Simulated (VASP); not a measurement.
# BaS: electron bands, by element

BaS in the cubic space group Fm3̄m, with a = 6.303 Å. Calculated in VASP with the LDA functional (a plane-wave cutoff of 350 eV and 6 × 6 × 6 k-points). The size of the dots shows how much of each state lies on each element, as shares of the weight projected on atoms.

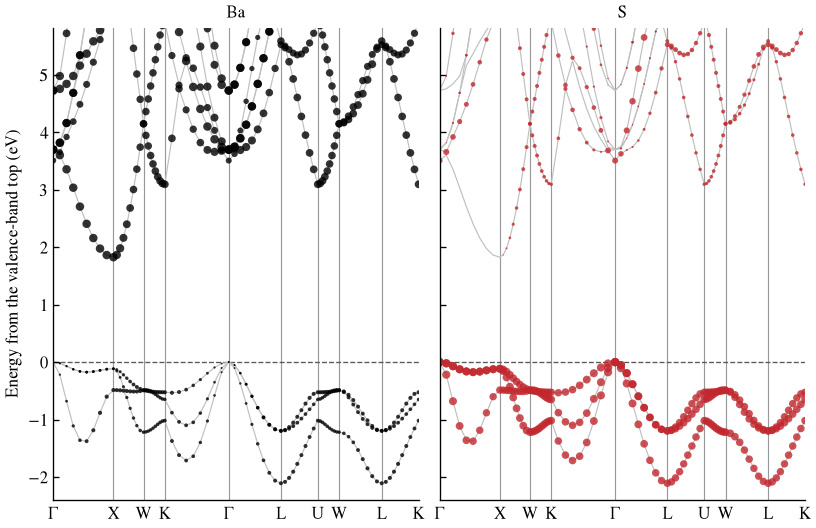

At the valence-band top, at Γ, 96 % of the weight lies on S and 4 % on Ba. At the conduction-band bottom, at X, nearly all of the weight lies on Ba. Along this path the valence-band top lies at Γ and the conduction-band bottom at X. The gap between them is 1.83 eV and indirect; the smallest vertical gap is 1.94 eV, at X. LDA as a rule gives too small a gap, so the measured one is probably larger. The run leaves out spin–orbit coupling, which splits some of these bands by up to a few tenths of an eV.

The run (VASP, SCF and bands, LDA, BaS, 2 atoms, k-mesh 6×6×6, cutoff 350 eV) took 12 s on 4 MPI ranks of Intel Xeon Platinum 8259CL at 2.50GHz (Skylake/Cascade Lake), shared host.
